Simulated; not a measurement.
# Run report: Li6ClF6, geometry relaxation (part 1 of 4)

System: Li6ClF6 (slab, 26 atoms in the cell).
Method: DFT PBE+D3(BJ), scalar-relativistic, plane waves, PAW, no spin polarisation.

The structure derives from an entry of the Crystallography Open Database. The input holds or restrains some coordinates. Forces given for the steps count only the free coordinates. It belongs to a series of runs on one base structure; here: 1 Cl2 a cell, tilted, over a hollow F-F-F site.

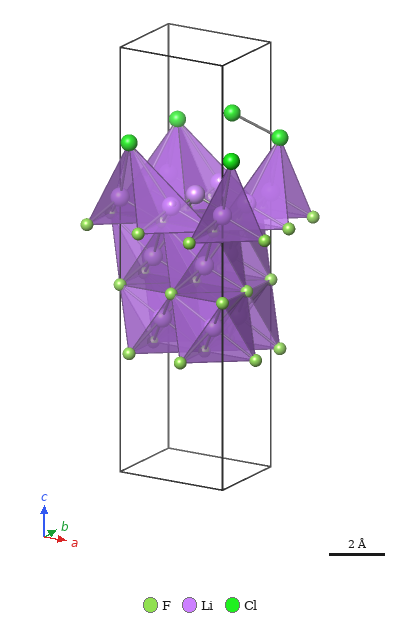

**Figure 1.** The structure as given in the input (polyhedral view of the cell of the calculation, with the vacuum cut short, seen slightly off an axis; polyhedra are completed across the faces of the cell). An atom can appear more than once, as a periodic image.

### Key numbers

- outcome: converged under the restraints of the input
- electrons treated: 134
- free energy: −14348.5171 eV
- work function, top face: 6.12 eV
- work function, bottom face: 11.09 eV
- Fermi energy: −4.023 eV
- gap on the k-point mesh: none (metallic)
- final volume: 685.28 Å³
- work function (upper face): 6.12 eV
- largest force (length of the vector) at the end, held atoms and coordinates included: 1.945 eV/Å
- hardware: 2 threads of Arm Neoverse V1, 24 GiB of memory available, shared host
- wall time: 7.9 min (CPU time 16 min)
- peak memory: 1.1 GiB

### Remarks

The electronic state found may not be the lowest one. Notes on the run: the exchange-correlation potential is rough where the density is thin.

### The input
```yaml
crystal:
  lattice:
    - [5.6574267962, 0.0, 0.0]
    - [-2.8287133981, 4.8994753256, 0.0]
    - [0.0, 0.0, 24.722887045]
  atoms:
    - { symbol: F, position: [0.1666666667, 0.3333333333, 0.3235868038] }
    - { symbol: F, position: [0.1666666667, 0.8333333333, 0.3235868038] }
    - { symbol: F, position: [0.6666666667, 0.3333333333, 0.3235868038] }
    - { symbol: F, position: [0.6666666667, 0.8333333333, 0.3235868038] }
    - { symbol: Li, position: [0.3333333333, 0.1666666667, 0.3702972631] }
    - { symbol: Li, position: [0.3333333333, 0.6666666667, 0.3702972631] }
    - { symbol: Li, position: [0.8333333333, 0.1666666667, 0.3702972631] }
    - { symbol: Li, position: [0.8333333333, 0.6666666667, 0.3702972631] }
    - { symbol: F, position: [0.5, 0.5, 0.4170077224] }
    - { symbol: F, position: [0.5, 0.0, 0.4170077224] }
    - { symbol: F, position: [0.0, 0.5, 0.4170077224] }
    - { symbol: F, position: [0.0, 0.0, 0.4170077224] }
    - { symbol: Li, position: [0.6666666667, 0.3333333333, 0.4524378616] }
    - { symbol: Li, position: [0.6666666667, 0.8333333333, 0.4524378616] }
    - { symbol: Li, position: [0.1666666667, 0.3333333333, 0.4524378616] }
    - { symbol: Li, position: [0.1666666667, 0.8333333333, 0.4524378616] }
    - { symbol: F, position: [0.8333333333, 0.6666666667, 0.5145987429] }
    - { symbol: F, position: [0.8333333333, 0.1666666667, 0.5145987429] }
    - { symbol: F, position: [0.3333333333, 0.6666666667, 0.5145987429] }
    - { symbol: F, position: [0.3333333333, 0.1666666667, 0.5145987429] }
    - { symbol: Li, position: [0.0, 0.5, 0.5490121206] }
    - { symbol: Li, position: [0.0, 0.0, 0.5490121206] }
    - { symbol: Li, position: [0.5, 0.5, 0.5490121206] }
    - { symbol: Li, position: [0.5, 0.0, 0.5490121206] }
    - { symbol: Cl, position: [-0.1630652296, 0.5456829133, 0.6796117546] }
    - { symbol: Cl, position: [0.1666666667, 0.8333333333, 0.6412343597] }
basis:
  ecutwfc: 420
kpoints:
  mp_grid: { grid: [3, 3, 1] }
hamiltonian:
  xc: pbe
  dispersion: d3bj
scf:
  occupations: { method: gaussian, width: 0.05 }
output:
  forces: true
  eigenvalues: true
  write_density: true
  write_potential: true
  elf: true
  volumetric_format: npy
relax:
  adjacent_minimum: "off"
  f_tol: 0.04
  max_steps: 100
  constraints: [{ sites: [0, 1, 2, 3, 4, 5, 6, 7, 8, 9, 10, 11] }]
efield:
  axis: 3
  dipole_correction: true
  ramp_width: 0.04
```

Command:
```bash
dft run input.yaml --threads 2 --pin off --max-ram 5120MiB --backend cpu --events-out ev --progress --plain --runs-dir out
```

### The program's output
```
Engine: dft, aarch64-unknown-linux-gnu
Pseudopotentials: kind: paw
Pseudopotential: F, paw, valence charge 7, recommended cutoff 420 eV (normal), F.paw
Pseudopotential: Li, paw, valence charge 3, recommended cutoff 420 eV (normal), Li.paw
Pseudopotential: Cl, paw, valence charge 7, recommended cutoff 420 eV (normal), Cl.paw
Functional definition: PBE
  parameter kappa = 0.804
  parameter beta = 0.06672455060314922
  exchange = pbe_x(kappa = kappa, mu = beta*pi^2/3)
  correlation = pbe_c(beta = beta)
Crystal: 26 atoms, lattice volume = 685.279 Å³
Basis set: ecut = 420 eV, 13439 PW (Γ), exchange–correlation on 80×80×360 points (8 copies of the dense FFT grid, shifted against one another)
Bands: 93, of which v1, the nominal top of the filled ones, is band 67 counted from 1 (66 counted from 0)
Symmetry: 1 space group operations
Space group: P1 (ITA 1), of the structure as read, at distance tolerance 8.8e-5 Å
k-points: 5 of 9 (time reversal used)
Non-local potential: F, projectors of the file, l = 0: 2, l = 1: 2, l = 2: 1
Non-local potential: Li, projectors of the file, l = 0: 3, l = 1: 2, l = 2: 1
Non-local potential: Cl, projectors of the file, l = 0: 2, l = 1: 2, l = 2: 2
PAW form: soft (Blöchl's): semilocal exchange-correlation on the pseudo side does not see the compensation charge
PAW one-centre angular grid: F, 110 points (default); XC on 64 Gauss nodes
PAW one-centre angular grid: Li, 110 points (default); XC on 64 Gauss nodes
PAW one-centre angular grid: Cl, 110 points (default); XC on 64 Gauss nodes
Initial density: superposition of atomic densities (neutral atoms: chi_scale 0, normalization atom), corrected by the library's trained network
Initial wavefunctions: pseudopotential atomic-orbital guess
Functional: x = pbe(κ = 0.804, μ = 0.2195149727645171), c = pbe(β = 0.06672455060314922)
SCF iter   1: F=—  HF=-14345.068451 eV  |F-HF|=—  |Δ(HF+E_count)|=         —  Δρ=2.11e-2  dr2=2.04e1  ethr=1.77e-3  p=1.295 e·Å  D=3.42e-1 V/Å  ΔV_dip=-8.46 eV  dr2_dipole=1.07e1  V_vac-E_F(+/−)=3.65/12.11 eV  ⟨swp⟩=10.6  Hψ=2827  notcnv=0  defer=72
efield: sawtooth ramp at fractional position 0.9816 (placed from the atoms, in the widest stretch of the axis that holds none; the zero of the levels goes with the place), width 0.0400; the density the first Hamiltonian is built on has a dipole p = 1.295 e·Å; the dipole correction subtracts the counter field D = 3.42e-1 V/Å, which shifts the + side's vacuum level by -8.46 eV against the − side's; the planar-averaged density in the ramp window peaks in size at 7.7e-6 e/Å³
preconditioner: auto → LDOS  [insulator: Δε(μ)=0.124 eV  Ē_g=12.571 eV  σ=0.050 eV  W_gap=0.68  n_scr=94 (ndim 8)  ℏωp=13.8 eV  f_vac=0.580  D(μ)=15.01/eV (n_scr^D=80)  ε∞_Penn≈2.2  β→1.0]
SCF iter   2: F=—  HF=-14425.037407 eV  |F-HF|=—  |Δ(HF+E_count)|=    8.00e1  Δρ=1.17e-1  dr2=1.61e3  ethr=1.77e-3  p=-2.249 e·Å  D=-5.94e-1 V/Å  ΔV_dip=14.68 eV  dr2_dipole=7.89e2  V_vac-E_F(+/−)=14.83/0.15 eV  ⟨swp⟩=18.6  Hψ=2631  notcnv=0  defer=95  recentre
SCF iter   3: F=—  HF=-14344.029837 eV  |F-HF|=—  |Δ(HF+E_count)|=    8.10e1  Δρ=5.06e-3  dr2=2.18e0  ethr=1.77e-3  p=1.166 e·Å  D=3.08e-1 V/Å  ΔV_dip=-7.61 eV  dr2_dipole=1.33e0  V_vac-E_F(+/−)=4.80/12.41 eV  ⟨swp⟩=6.0  Hψ=1805  notcnv=0  defer=95
SCF iter   4: F=—  HF=-14344.507419 eV  |F-HF|=—  |Δ(HF+E_count)|=   4.78e-1  Δρ=2.76e-2  dr2=2.55e1  ethr=1.63e-3  p=1.005 e·Å  D=2.65e-1 V/Å  ΔV_dip=-6.56 eV  dr2_dipole=1.13e1  V_vac-E_F(+/−)=5.22/11.78 eV  ⟨swp⟩=2.4  Hψ=547  notcnv=0  defer=97  recentre
SCF iter   5: F=—  HF=-14344.182297 eV  |F-HF|=—  |Δ(HF+E_count)|=   3.25e-1  Δρ=1.36e-2  dr2=1.09e1  ethr=1.63e-3  p=1.097 e·Å  D=2.90e-1 V/Å  ΔV_dip=-7.16 eV  dr2_dipole=5.68e0  V_vac-E_F(+/−)=4.60/11.76 eV  ⟨swp⟩=2.0  Hψ=551  notcnv=1  defer=98
SCF iter   6: F=—  HF=-14343.939953 eV  |F-HF|=—  |Δ(HF+E_count)|=   2.42e-1  Δρ=5.72e-3  dr2=9.07e-1  ethr=1.63e-3  p=0.979 e·Å  D=2.59e-1 V/Å  ΔV_dip=-6.39 eV  dr2_dipole=3.58e-1  V_vac-E_F(+/−)=5.00/11.40 eV  ⟨swp⟩=1.6  Hψ=538  notcnv=0  defer=98
SCF iter   7: F=—  HF=-14343.952178 eV  |F-HF|=—  |Δ(HF+E_count)|=   1.22e-2  Δρ=6.34e-3  dr2=2.21e0  ethr=6.77e-4  p=0.981 e·Å  D=2.59e-1 V/Å  ΔV_dip=-6.41 eV  dr2_dipole=1.14e0  V_vac-E_F(+/−)=4.84/11.24 eV  ⟨swp⟩=2.0  Hψ=376  notcnv=0  defer=98  recentre
SCF iter   8: F=—  HF=-14343.979202 eV  |F-HF|=—  |Δ(HF+E_count)|=   2.70e-2  Δρ=1.44e-2  dr2=9.27e0  ethr=6.77e-4  p=0.916 e·Å  D=2.42e-1 V/Å  ΔV_dip=-5.98 eV  dr2_dipole=4.45e0  V_vac-E_F(+/−)=5.13/11.11 eV  ⟨swp⟩=2.0  Hψ=548  notcnv=0  defer=100
SCF iter   9: F=—  HF=-14343.915243 eV  |F-HF|=—  |Δ(HF+E_count)|=   6.40e-2  Δρ=6.96e-4  dr2=1.24e-2  ethr=6.77e-4  p=0.927 e·Å  D=2.45e-1 V/Å  ΔV_dip=-6.05 eV  dr2_dipole=4.02e-3  V_vac-E_F(+/−)=5.02/11.07 eV  ⟨swp⟩=1.2  Hψ=365  notcnv=0  defer=100
SCF iter  10: F=—  HF=-14343.923758 eV  |F-HF|=—  |Δ(HF+E_count)|=   8.52e-3  Δρ=4.48e-3  dr2=9.12e-1  ethr=9.27e-6  p=0.934 e·Å  D=2.47e-1 V/Å  ΔV_dip=-6.10 eV  dr2_dipole=4.47e-1  V_vac-E_F(+/−)=4.97/11.07 eV  ⟨swp⟩=1.8  Hψ=573  notcnv=0  defer=101
SCF iter  11: F=—  HF=-14343.916442 eV  |F-HF|=—  |Δ(HF+E_count)|=   7.32e-3  Δρ=3.92e-4  dr2=3.20e-3  ethr=9.27e-6  p=0.922 e·Å  D=2.44e-1 V/Å  ΔV_dip=-6.02 eV  dr2_dipole=7.03e-5  V_vac-E_F(+/−)=5.02/11.04 eV  ⟨swp⟩=1.2  Hψ=365  notcnv=0  defer=101
SCF iter  12: F=—  HF=-14343.916107 eV  |F-HF|=—  |Δ(HF+E_count)|=   3.35e-4  Δρ=2.62e-4  dr2=1.26e-3  ethr=2.39e-6  p=0.924 e·Å  D=2.44e-1 V/Å  ΔV_dip=-6.03 eV  dr2_dipole=2.69e-4  V_vac-E_F(+/−)=5.02/11.05 eV  ⟨swp⟩=2.0  Hψ=444  notcnv=0  defer=101
SCF iter  13: F=—  HF=-14343.916174 eV  |F-HF|=—  |Δ(HF+E_count)|=   6.63e-5  Δρ=4.15e-4  dr2=6.78e-3  ethr=9.40e-7  p=0.922 e·Å  D=2.44e-1 V/Å  ΔV_dip=-6.02 eV  dr2_dipole=3.29e-3  V_vac-E_F(+/−)=5.02/11.04 eV  ⟨swp⟩=1.8  Hψ=408  notcnv=0  defer=101  recentre
SCF iter  14: F=—  HF=-14343.916136 eV  |F-HF|=—  |Δ(HF+E_count)|=   3.75e-5  Δρ=4.35e-5  dr2=4.49e-5  ethr=9.40e-7  p=0.923 e·Å  D=2.44e-1 V/Å  ΔV_dip=-6.03 eV  dr2_dipole=1.10e-5  V_vac-E_F(+/−)=5.01/11.04 eV  ⟨swp⟩=1.4  Hψ=367  notcnv=0  defer=101
SCF iter  15: F=-14343.916139 eV  HF=-14343.916141 eV  |F-HF|=2.30e-6  |Δ(HF+E_count)|=   4.81e-6  Δρ=2.19e-5  dr2=6.31e-6  ethr=2.99e-8  p=0.923 e·Å  D=2.44e-1 V/Å  ΔV_dip=-6.03 eV  dr2_dipole=9.80e-8  V_vac-E_F(+/−)=5.01/11.04 eV  ⟨swp⟩=33.4  Hψ=6476  notcnv=0
SCF 1 converged in 15 iterations: F = -14343.916139 eV  dr2 = 6.31e-6
  greatest PAW one-centre occupation: 1.000 electrons in one spin orbital (limit 2), on the Li atom at site 22 (counted from 0), in its partial waves of l = 0
relax step   1: F+E_penalty+E_count = -14343.91613863 eV  Δ(F+E_penalty+E_count) = +0.000e0 eV  max|allowed force component| = 4.051e0 eV/Å  Δτ_max = 0.0000 Å  (15 SCF iters, dr2 threshold 4.00e-5 eV, accepted)
Initial density: handed on by an earlier stage of this run
Initial wavefunctions: those handed on with the density
SCF iter   1: F=—  HF=-14346.228675 eV  |F-HF|=—  |Δ(HF+E_count)|=         —  Δρ=1.78e-2  dr2=1.29e1  ethr=3.10e-3  p=0.923 e·Å  D=2.44e-1 V/Å  ΔV_dip=-6.03 eV  dr2_dipole=6.25e0  V_vac-E_F(+/−)=5.19/11.21 eV  ⟨swp⟩=4.6  Hψ=1133  notcnv=0  defer=79
efield: sawtooth ramp at fractional position 0.9816 (handed on by an earlier solve), width 0.0400; the density the first Hamiltonian is built on has a dipole p = 0.923 e·Å; the dipole correction subtracts the counter field D = 2.44e-1 V/Å, which shifts the + side's vacuum level by -6.03 eV against the − side's; the planar-averaged density in the ramp window peaks in size at 3.6e-6 e/Å³
preconditioner: auto → LDOS  [insulator: Δε(μ)=0.216 eV  Ē_g=13.078 eV  σ=0.050 eV  W_gap=0.84  n_scr=94 (ndim 8)  ℏωp=13.8 eV  f_vac=0.583  D(μ)=9.71/eV (n_scr^D=54)  ε∞_Penn≈2.1  β→1.0]
SCF iter   2: F=—  HF=-14628.727413 eV  |F-HF|=—  |Δ(HF+E_count)|=    2.82e2  Δρ=1.62e-1  dr2=3.69e3  ethr=3.10e-3  p=-4.809 e·Å  D=-1.27e0 V/Å  ΔV_dip=31.40 eV  dr2_dipole=2.90e3  V_vac-E_F(+/−)=28.43/-2.96 eV  ⟨swp⟩=29.4  Hψ=5639  notcnv=0  defer=102  recentre
SCF iter   3: F=—  HF=-14345.382636 eV  |F-HF|=—  |Δ(HF+E_count)|=    2.83e2  Δρ=7.52e-3  dr2=3.90e0  ethr=3.10e-3  p=0.806 e·Å  D=2.13e-1 V/Å  ΔV_dip=-5.26 eV  dr2_dipole=1.97e0  V_vac-E_F(+/−)=6.10/11.36 eV  ⟨swp⟩=13.4  Hψ=2494  notcnv=0  defer=108
SCF iter   4: F=—  HF=-14346.443116 eV  |F-HF|=—  |Δ(HF+E_count)|=    1.06e0  Δρ=2.99e-2  dr2=2.97e1  ethr=2.91e-3  p=0.777 e·Å  D=2.05e-1 V/Å  ΔV_dip=-5.07 eV  dr2_dipole=1.35e1  V_vac-E_F(+/−)=6.73/11.80 eV  ⟨swp⟩=4.8  Hψ=808  notcnv=0  defer=105  recentre
SCF iter   5: F=—  HF=-14345.425441 eV  |F-HF|=—  |Δ(HF+E_count)|=    1.02e0  Δρ=1.31e-2  dr2=7.90e0  ethr=2.91e-3  p=0.837 e·Å  D=2.21e-1 V/Å  ΔV_dip=-5.47 eV  dr2_dipole=4.02e0  V_vac-E_F(+/−)=6.07/11.54 eV  ⟨swp⟩=2.4  Hψ=556  notcnv=0  defer=104
SCF iter   6: F=—  HF=-14345.382185 eV  |F-HF|=—  |Δ(HF+E_count)|=   4.33e-2  Δρ=1.74e-2  dr2=1.28e1  ethr=2.91e-3  p=0.796 e·Å  D=2.10e-1 V/Å  ΔV_dip=-5.20 eV  dr2_dipole=6.04e0  V_vac-E_F(+/−)=6.32/11.51 eV  ⟨swp⟩=1.0  Hψ=535  notcnv=0  defer=103
SCF iter   7: F=—  HF=-14345.417765 eV  |F-HF|=—  |Δ(HF+E_count)|=   3.56e-2  Δρ=1.31e-2  dr2=7.10e0  ethr=2.91e-3  p=0.753 e·Å  D=1.99e-1 V/Å  ΔV_dip=-4.92 eV  dr2_dipole=3.44e0  V_vac-E_F(+/−)=6.08/10.99 eV  ⟨swp⟩=1.0  Hψ=362  notcnv=0  defer=103
SCF iter   8: F=—  HF=-14345.365144 eV  |F-HF|=—  |Δ(HF+E_count)|=   5.26e-2  Δρ=1.13e-2  dr2=5.34e0  ethr=2.91e-3  p=0.747 e·Å  D=1.97e-1 V/Å  ΔV_dip=-4.88 eV  dr2_dipole=2.61e0  V_vac-E_F(+/−)=6.10/10.98 eV  ⟨swp⟩=1.0  Hψ=535  notcnv=0  defer=103
SCF iter   9: F=—  HF=-14345.308863 eV  |F-HF|=—  |Δ(HF+E_count)|=   5.63e-2  Δρ=1.08e-3  dr2=2.89e-2  ethr=2.91e-3  p=0.739 e·Å  D=1.95e-1 V/Å  ΔV_dip=-4.82 eV  dr2_dipole=1.38e-2  V_vac-E_F(+/−)=6.24/11.06 eV  ⟨swp⟩=1.0  Hψ=362  notcnv=0  defer=103
SCF iter  10: F=—  HF=-14345.309216 eV  |F-HF|=—  |Δ(HF+E_count)|=   3.53e-4  Δρ=2.43e-3  dr2=2.48e-1  ethr=2.16e-5  p=0.732 e·Å  D=1.93e-1 V/Å  ΔV_dip=-4.78 eV  dr2_dipole=1.20e-1  V_vac-E_F(+/−)=6.27/11.05 eV  ⟨swp⟩=2.6  Hψ=431  notcnv=0  defer=105
SCF iter  11: F=—  HF=-14345.308076 eV  |F-HF|=—  |Δ(HF+E_count)|=   1.14e-3  Δρ=8.82e-4  dr2=2.85e-2  ethr=2.16e-5  p=0.732 e·Å  D=1.93e-1 V/Å  ΔV_dip=-4.78 eV  dr2_dipole=1.33e-2  V_vac-E_F(+/−)=6.26/11.04 eV  ⟨swp⟩=1.6  Hψ=406  notcnv=0  defer=104
SCF iter  12: F=—  HF=-14345.307983 eV  |F-HF|=—  |Δ(HF+E_count)|=   9.32e-5  Δρ=7.45e-4  dr2=2.42e-2  ethr=2.12e-5  p=0.730 e·Å  D=1.93e-1 V/Å  ΔV_dip=-4.76 eV  dr2_dipole=1.17e-2  V_vac-E_F(+/−)=6.27/11.04 eV  ⟨swp⟩=1.0  Hψ=382  notcnv=0  defer=103
SCF iter  13: F=—  HF=-14345.308012 eV  |F-HF|=—  |Δ(HF+E_count)|=   2.93e-5  Δρ=7.18e-4  dr2=2.25e-2  ethr=1.81e-5  p=0.730 e·Å  D=1.93e-1 V/Å  ΔV_dip=-4.76 eV  dr2_dipole=1.09e-2  V_vac-E_F(+/−)=6.28/11.04 eV  ⟨swp⟩=1.0  Hψ=500  notcnv=0  defer=103
SCF iter  14: F=—  HF=-14345.307930 eV  |F-HF|=—  |Δ(HF+E_count)|=   8.16e-5  Δρ=3.50e-4  dr2=4.99e-3  ethr=1.68e-5  p=0.730 e·Å  D=1.93e-1 V/Å  ΔV_dip=-4.77 eV  dr2_dipole=2.38e-3  V_vac-E_F(+/−)=6.28/11.04 eV  ⟨swp⟩=1.0  Hψ=397  notcnv=0  defer=103
SCF iter  15: F=-14345.307813 eV  HF=-14345.307889 eV  |F-HF|=7.60e-5  |Δ(HF+E_count)|=   4.15e-5  Δρ=6.44e-5  dr2=7.20e-5  ethr=7.46e-8  p=0.731 e·Å  D=1.93e-1 V/Å  ΔV_dip=-4.77 eV  dr2_dipole=1.66e-5  V_vac-E_F(+/−)=6.27/11.04 eV  ⟨swp⟩=39.0  Hψ=7265  notcnv=0
SCF 2 converged in 15 iterations: F = -14345.307813 eV  dr2 = 7.20e-5
relax step   2: F+E_penalty+E_count = -14345.30781274 eV  Δ(F+E_penalty+E_count) = -1.392e0 eV  max|allowed force component| = 2.623e0 eV/Å  Δτ_max = 0.1938 Å  (15 SCF iters, dr2 threshold 1.00e-4 eV, accepted)
[... from here on the SCF iterations and repeated set-up lines of each step are left out, up to the last step ...]
SCF 3 converged in 19 iterations: F = -14346.189760 eV  dr2 = 3.63e-5
relax step   3: F+E_penalty+E_count = -14346.18975992 eV  Δ(F+E_penalty+E_count) = -8.819e-1 eV  max|allowed force component| = 1.317e0 eV/Å  Δτ_max = 0.1944 Å  (19 SCF iters, dr2 threshold 1.00e-4 eV, accepted)
SCF 4 converged in 13 iterations: F = -14346.710250 eV  dr2 = 2.27e-5
relax step   4: F+E_penalty+E_count = -14346.71024984 eV  Δ(F+E_penalty+E_count) = -5.205e-1 eV  max|allowed force component| = 9.846e-1 eV/Å  Δτ_max = 0.1949 Å  (13 SCF iters, dr2 threshold 1.00e-4 eV, accepted)
SCF 5 converged in 8 iterations: F = -14347.063683 eV  dr2 = 1.87e-5
relax step   5: F+E_penalty+E_count = -14347.06368344 eV  Δ(F+E_penalty+E_count) = -3.534e-1 eV  max|allowed force component| = 1.265e0 eV/Å  Δτ_max = 0.1933 Å  (8 SCF iters, dr2 threshold 1.00e-4 eV, accepted)
SCF 6 converged in 16 iterations: F = -14347.434657 eV  dr2 = 4.38e-5
```
